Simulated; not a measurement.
# Optical absorption of MoTe₂ by r²SCAN, PBE and LDA

MoTe₂, hexagonal, space group P6₃/mmc (No. 194); a = 3.518 Å and c = 13.974 Å. The same cell was run with r²SCAN, PBE and LDA on 9 × 9 × 2 k-points, from independent transitions between the bands. The plot shows ε₂ for a field across the optic axis.

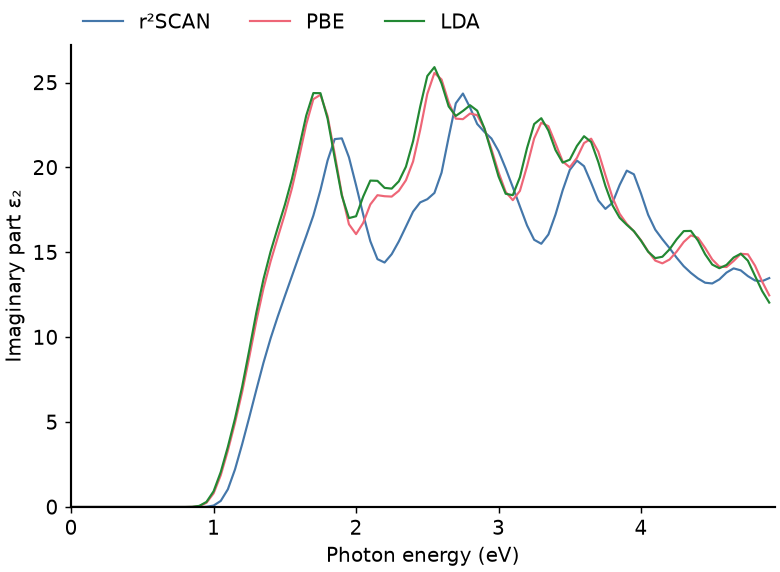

| functional | smallest vertical gap (eV) | ε∞, field across the optic axis |
| --- | --- | --- |
| r²SCAN | 1.13 | 19.06 |
| PBE | 1.04 | 20.98 |
| LDA | 1.03 | 21.27 |

r²SCAN opens the widest vertical gap, 1.13 eV, 0.10 eV more than LDA, and has the lowest ε∞. Small bumps can be left over from the k-mesh. Local fields are left out. These functionals as a rule give too small a gap, while the missing spin–orbit coupling, sizeable for Te, as a rule widens it.

Values given without a source come from calculations.

Measured cost of the runs behind these results (SCF and optical response, Te2Mo, 6 atoms, k-mesh 7×7×2, dense mesh 9×9×2), all on 4 threads of Intel Xeon 6975P-C (Granite Rapids), shared host:

| level | cutoff | wall time |
| --- | --- | --- |
| PBE | 420 eV | 80 s |
| LDA | 420 eV | 73 s |
| r2SCAN | 500 eV | 1.7 min |
